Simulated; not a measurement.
# Second-order quadrupolar lines: ¹⁷O in HfSiO₄

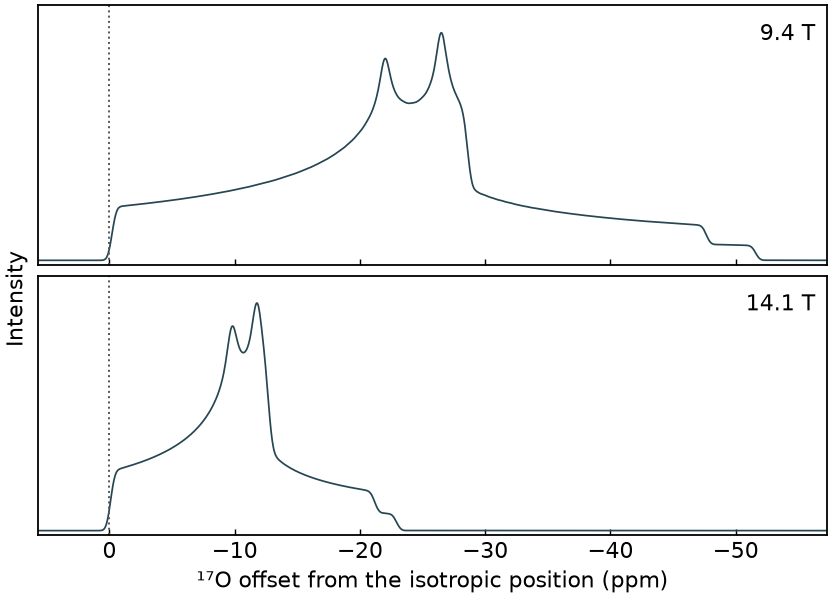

Hafnon (HfSiO₄), space group I4₁/amd, No. 141. The field gradients at the nuclei come from a PBEsol calculation by the program. ¹⁷O has spin 5/2. Drawn is its central transition under fast spinning, to second order in the quadrupolar coupling, with 0.64 ppm of broadening; dotted lines mark the isotropic shift.

| site | neighbours | atoms in the computed cell | C_Q (MHz) | η |
| --- | --- | --- | --- | --- |
| O | one Si and two Hf at 1.64 to 2.25 Å | 8 | 3.02 | 0.82 |

The steps and horns of the line aren't separate sites; they belong to crystallites turned differently against the field. In silica, couplings of ¹⁷O computed this way come out about a tenth above measured ones. The second-order effect pulls the line to the right of its isotropic position, the centre of gravity of O by 22.7 ppm at 9.4 T and by 10.1 ppm at 14.1 T. In ppm it falls with the square of the field, so the width shrinks by the same factor, 2.2.

Measured cost: 4.3 s on 4 threads of Arm Neoverse V1, shared host (SCF and fields at the nuclei, PBEsol, HfSiO4, 12 atoms, k-mesh 4×4×4, cutoff 420 eV).
